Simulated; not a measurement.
# Hf on the Al site in AlP: how the atoms around it move

Hf on the Al site in AlP, a crystal with space group F4̄3m: charge state −1, in a supercell of 54 atoms. The atoms were relaxed with r²SCAN.

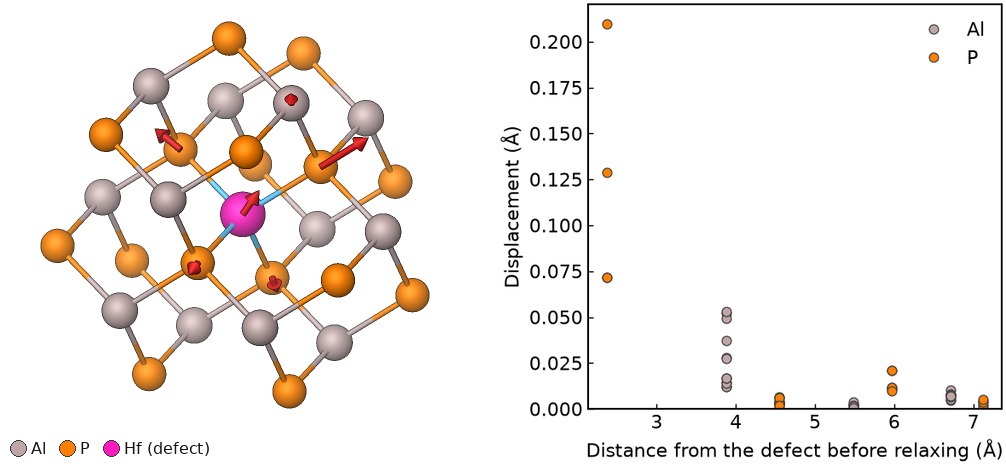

Left: the surroundings of the defect before relaxing, with arrows 7 times as long as the displacements. Right: how far each other atom moves.

The nearest neighbours of the Hf atom are four P. Their distance from it grows from 2.37 to 2.49 Å on average. Hf itself leaves the site's centre by 0.11 Å. The largest displacement of another atom is 0.21 Å; beyond 5.8 Å, half the shortest distance between a defect and its periodic image, no atom moves by more than 0.03 Å.

Measured cost: 5 min on 4 threads of Arm Neoverse V2, shared host (relaxation of atoms, r2SCAN, HfAl26P27, 54 atoms, charge -1, k-mesh 2×2×2, cutoff 500 eV).
